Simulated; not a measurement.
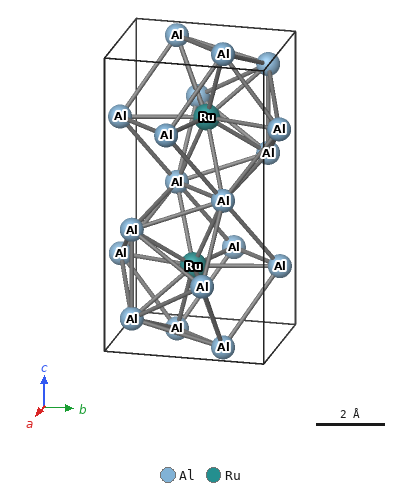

Figure 1. The structure as given in the input (ball-and-stick view of the cell of the calculation, seen slightly off an axis). Near neighbours in the crystal (not all of them lie inside the picture): Al has 9 Al at 2.70 to 2.96 Å and 2 Ru at 2.56 to 2.62 Å; Al has 10 Al at 2.56 to 2.95 Å and 1 Ru at 2.50 Å; Ru has 10 Al at 2.50 to 2.62 Å.

Al6Ru (charge +0.25): single-point calculation

System: Al6Ru (Cmcm, 14 atoms in the cell, total charge +0.25).
Method: DFT PBE, scalar-relativistic, plane waves, PAW, no spin polarisation.

The structure derives from a Materials Project entry.

**The input**
```yaml
crystal:
  lattice:
    - [3.7297716873, -3.260128098, 0.0]
    - [3.7297716873, 3.260128098, 0.0]
    - [0.0, 0.0, 8.91300468]
  atoms:
    - { symbol: Al, position: [0.31901488, 0.31901488, 0.0] }
    - { symbol: Al, position: [0.68098512, 0.68098512, 0.5] }
    - { symbol: Al, position: [0.68098512, 0.68098512, 0.0] }
    - { symbol: Al, position: [0.31901488, 0.31901488, 0.5] }
    - { symbol: Al, position: [0.8571994, 0.1428006, 0.09841014] }
    - { symbol: Al, position: [0.1428006, 0.8571994, 0.59841014] }
    - { symbol: Al, position: [0.8571994, 0.1428006, 0.40158986] }
    - { symbol: Al, position: [0.1428006, 0.8571994, 0.90158986] }
    - { symbol: Al, position: [0.02104558, 0.617227, 0.25] }
    - { symbol: Al, position: [0.97895442, 0.382773, 0.75] }
    - { symbol: Al, position: [0.382773, 0.97895442, 0.25] }
    - { symbol: Al, position: [0.617227, 0.02104558, 0.75] }
    - { symbol: Ru, position: [0.53502658, 0.46497342, 0.25] }
    - { symbol: Ru, position: [0.46497342, 0.53502658, 0.75] }
total_charge: 0.25
basis:
  ecutwfc: 500
  fft_grid_basis: typed
kpoints:
  mp_grid: { grid: [8, 8, 4] }
hamiltonian:
  xc: pbe
  pseudopotentials: { kind: paw }
scf:
  occupations: { method: gaussian, width: 0.05 }
output:
  forces: true
  stress: true
  eigenvalues: true
  bader: true
  write_density: true
  volumetric_format: npy
```

Run as:
```bash
dft run input.yaml --threads 4 --pin off --max-ram 8192MiB --backend cpu --events-out ev --progress --plain --runs-dir out
```

**The program's output**
```
Engine: dft, x86_64-unknown-linux-gnu
Pseudopotentials: kind: paw
Pseudopotential: Al, paw, valence charge 3, recommended cutoff 420 eV (normal), Al.paw
Pseudopotential: Ru, paw, valence charge 16, recommended cutoff 420 eV (normal), Ru.paw
Functional definition: PBE
  parameter kappa = 0.804
  parameter beta = 0.06672455060314922
  exchange = pbe_x(kappa = kappa, mu = beta*pi^2/3)
  correlation = pbe_c(beta = beta)
Crystal: 14 atoms, lattice volume = 216.756 Å³
Basis set: ecut = 500 eV, 5511 PW (Γ), exchange–correlation on 80×80×144 points (8 copies of the dense FFT grid, shifted against one another)
Bands: 48, of which v1, the nominal top of the filled ones, is band 34 counted from 1 (33 counted from 0)
Symmetry: 8 space group operations
Space group: Cmcm (ITA 63), of the structure as read, at distance tolerance 6.0e-5 Å
k-points: 63 of 256
Non-local potential: Al, projectors of the file, l = 0: 2, l = 1: 2, l = 2: 1
Non-local potential: Ru, projectors of the file, l = 0: 3, l = 1: 2, l = 2: 2, l = 3: 1
PAW form: soft (Blöchl's): semilocal exchange-correlation on the pseudo side does not see the compensation charge
PAW one-centre angular grid: Al, 110 points (default); XC on 64 Gauss nodes
PAW one-centre angular grid: Ru, 590 points (default); XC on 64 Gauss nodes
Initial density: superposition of atomic densities (neutral atoms scaled as one to the charged cell's electrons: chi_scale 0, normalization atom), corrected by the library's trained network
Initial wavefunctions: pseudopotential atomic-orbital guess
Functional: x = pbe(κ = 0.804, μ = 0.2195149727645171), c = pbe(β = 0.06672455060314922)
SCF iter   1: F=—  HF=-18214.527000 eV  |F-HF|=—  |Δ(HF+E_count)|=         —  Δρ=1.54e-2  dr2=1.02e0  ethr=1.77e-3  ⟨swp⟩=6.5  Hψ=13056  notcnv=0  defer=28
preconditioner: auto → Kerker (q_TF=auto, 2.248 Å⁻¹)  [metal: Δε(μ)=0.006 eV  Ē_g=6.666 eV  σ=0.050 eV  W_gap=0.07  n_scr=42 (ndim 8)  ℏωp=18.1 eV  f_vac=0.000  D(μ)=3.18/eV (n_scr^D=16)]
SCF iter   2: F=—  HF=-18214.419061 eV  |F-HF|=—  |Δ(HF+E_count)|=   1.08e-1  Δρ=4.96e-3  dr2=1.40e-1  ethr=1.50e-3  ⟨swp⟩=2.0  Hψ=3816  notcnv=0  defer=183
SCF iter   3: F=—  HF=-18214.403732 eV  |F-HF|=—  |Δ(HF+E_count)|=   1.53e-2  Δρ=1.16e-3  dr2=5.67e-3  ethr=2.06e-4  ⟨swp⟩=2.0  Hψ=3700  notcnv=0  defer=452
SCF iter   4: F=—  HF=-18214.402396 eV  |F-HF|=—  |Δ(HF+E_count)|=   1.34e-3  Δρ=2.12e-4  dr2=2.04e-4  ethr=8.37e-6  ⟨swp⟩=2.4  Hψ=4367  notcnv=0  defer=452
SCF iter   5: F=—  HF=-18214.402369 eV  |F-HF|=—  |Δ(HF+E_count)|=   2.66e-5  Δρ=3.45e-5  dr2=3.24e-6  ethr=3.01e-7  ⟨swp⟩=2.3  Hψ=4312  notcnv=0  defer=452
SCF iter   6: F=—  HF=-18214.402420 eV  |F-HF|=—  |Δ(HF+E_count)|=   5.12e-5  Δρ=6.93e-6  dr2=1.43e-7  ethr=4.78e-9  ⟨swp⟩=2.5  Hψ=4738  notcnv=0  defer=453
SCF iter   7: F=-18214.402420 eV  HF=-18214.402420 eV  |F-HF|=2.23e-9  |Δ(HF+E_count)|=   1.82e-8  Δρ=1.17e-6  dr2=3.69e-9  ethr=1.48e-10  ⟨swp⟩=10.1  Hψ=12662  notcnv=0
SCF 1 converged in 7 iterations: F = -18214.402420 eV  dr2 = 3.69e-9
  greatest PAW one-centre occupation: 0.998 electrons in one spin orbital (limit 2), on the Ru atom at site 13 (counted from 0), in its partial waves of l = 0
SCF converged after 7 iterations
Free energy (F): -18214.402420 eV
Harris-Foulkes:  -18214.402420 eV  (|F-HF|=2.23e-9)
Internal energy: -18214.396904 eV  (E = F + TS)
E sigma→0 (E₀):  -18214.399662 eV
Entropy (-TS):   -0.005517 eV (-0.394 meV/atom)
Fermi energy:    10.329501 eV
--- Per-component energies (eV) ---
  E_band       = -325.221693
  E_kinetic    = 1316.116141
  E_local      = -5388.378831  (includes V_loc(G=0)·N_el)
  E_nonlocal   = 809.793156
  E_hartree    = 2129.447035
  E_xc         = -862.269839
  E_vxc        = -831.828256  (∫ρ·V_xc dr)
  E_paw        = -12531.799152  (= ΣΔE_a)
  E_vpaw       = -489.820764  (= ΣTr[D̂ρ^β])
  E_aug_tail   = 0.000169  (compensation charges beyond the density's cutoff)
  E_ewald      = -3687.305583
  E_smearing   = -0.005517  (= −TS)
  E_closure    = -0.000000  (closes the sum)
  E_deformation_potential = 4.418099  (in the stress; not in F)
  Σ components = -18214.402420   (vs F -18214.402420, Δ=0.00e0)
--- Forces (eV/Å), atoms counted from 1 ---
  atom   1  Al     0.00508045     0.00000000     0.00000000
  atom   2  Al    -0.00508045    -0.00000000     0.00000000
  atom   3  Al    -0.00508045    -0.00000000    -0.00000000
  atom   4  Al     0.00508045     0.00000000    -0.00000000
  atom   5  Al     0.00000000    -0.02901193    -0.00742825
  atom   6  Al     0.00000000     0.02901193    -0.00742825
  atom   7  Al     0.00000000    -0.02901193     0.00742825
  atom   8  Al    -0.00000000     0.02901193     0.00742825
  atom   9  Al     0.05165195     0.02075127     0.00000000
  atom  10  Al    -0.05165195    -0.02075127    -0.00000000
  atom  11  Al    -0.05165195     0.02075127    -0.00000000
  atom  12  Al     0.05165195    -0.02075127     0.00000000
  atom  13  Ru     0.00000000     0.03477593    -0.00000000
  atom  14  Ru    -0.00000000    -0.03477593     0.00000000
  max |Σ_I F_I| component: 1.39e-17 eV/Å
--- Stress (GPa, compression-positive) ---
        3.944528       0.000000      -0.000000
        0.000000       3.961211      -0.000000
       -0.000000      -0.000000       4.031873
  P = ⅓ Tr σ = 3.9792 GPa (39.792 kbar)
--- Band table (eV; the first three rows and the last of 63) ---
  k-point 0: bands = ["-62.2837", "-62.2836", "-32.3578", "-32.3578", "-32.3492", "-32.3489", "-32.3333", "-32.3314", "-0.7936", "0.9978", "1.1573", "4.3515", "4.4059", "5.0267", "5.4484", "5.5263", "5.6195", "5.6540", "6.0969", "6.4794", "6.5763", "6.6869", "6.7326", "6.7820", "7.1301", "7.2820", "7.3227", "7.5550", "7.6382", "8.3052", "8.3902", "8.9607", "9.2991", "9.5040", "10.2507", "11.1642", "11.3452", "11.6251", "11.7793", "11.7924", "12.1351", "12.8399", "13.0592", "13.1172", "13.1656", "13.5050", "13.8847", "14.2421"]
  k-point 1: bands = ["-62.2837", "-62.2836", "-32.3578", "-32.3578", "-32.3491", "-32.3489", "-32.3330", "-32.3317", "-0.6738", "0.2689", "2.0816", "4.2129", "4.4365", "4.9505", "5.1974", "5.3560", "5.5015", "5.5614", "5.8569", "6.0204", "6.7378", "6.7581", "6.9037", "6.9957", "7.1999", "7.2971", "7.4251", "7.7282", "7.8653", "8.6293", "8.6908", "8.9972", "9.3619", "9.5676", "10.3918", "11.2787", "11.3372", "11.3437", "11.6313", "11.6330", "11.6790", "12.0014", "12.1603", "12.9742", "13.3051", "13.5985", "13.9706", "14.5942"]
  k-point 2: bands = ["-62.2837", "-62.2837", "-32.3578", "-32.3578", "-32.3490", "-32.3490", "-32.3323", "-32.3323", "-0.3169", "-0.3169", "3.2212", "3.2212", "4.6730", "4.6730", "5.2490", "5.2490", "5.4238", "5.4238", "5.8035", "5.8035", "6.8436", "6.8436", "6.8654", "6.8654", "7.2616", "7.2616", "7.7842", "7.7842", "8.3148", "8.3148", "9.3692", "9.3692", "9.4302", "9.4302", "10.9887", "10.9887", "11.0536", "11.0536", "11.4829", "11.4829", "11.6781", "11.6781", "11.9523", "11.9523", "13.0914", "13.0914", "14.8828", "14.8828"]
  k-point 62: bands = ["-62.2836", "-62.2836", "-32.3584", "-32.3584", "-32.3498", "-32.3498", "-32.3323", "-32.3323", "2.1024", "2.1024", "2.2692", "2.2692", "3.0305", "3.0305", "3.3449", "3.3449", "5.2025", "5.2025", "5.4272", "5.4272", "5.9338", "5.9338", "6.5212", "6.5212", "7.3211", "7.3211", "8.3081", "8.3081", "8.4993", "8.4993", "8.7920", "8.7920", "9.4739", "9.4739", "12.8969", "12.8969", "13.1837", "13.1837", "13.5833", "13.5833", "13.6002", "13.6002", "14.0107", "14.0107", "14.0225", "14.0225", "14.1754", "14.1754"]
--- Bader charges: 14 sites ---
  site symbol  charge [e]  shift [e]
     0     Al      0.7616     0.0004
     1     Al      0.7617     0.0004
     2     Al      0.7616     0.0004
     3     Al      0.7617     0.0004
     4     Al      0.5848     0.0000
     5     Al      0.5848     0.0000
     6     Al      0.5848     0.0000
     7     Al      0.5848     0.0000
     8     Al      1.1173     0.0007
     9     Al      1.1173     0.0007
    10     Al      1.1173     0.0007
    11     Al      1.1173     0.0007
    12     Ru     -4.8025     0.0020
    13     Ru     -4.8025     0.0020
  estimated error of the sums over rays = 6.0e-4 e
```

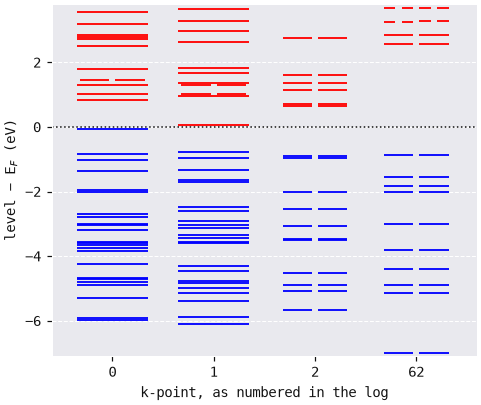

Figure 2. Kohn–Sham levels near the Fermi level (dotted) at the few k-points that the log prints; levels within 0.02 eV of each other stand side by side. The system is metallic on the full mesh.

**Summary**

| quantity | value |
| --- | --- |
| outcome | converged |
| space group (tolerance 0.01 Å) | Cmcm (63) |
| electrons treated | 67.750 |
| free energy | −18214.4024 eV |
| Fermi energy | 10.330 eV |
| gap on the k-point mesh | none (metallic) |
| pressure | 3.98 GPa |
| largest force (length of the vector) | 0.056 eV/Å |
| hardware | 4 threads of Intel Xeon @ 2.50GHz (Skylake/Cascade Lake), 64 GiB of memory available, shared host |
| wall time | 1.8 min (CPU time 7.2 min) |
| peak memory | 1.1 GiB |
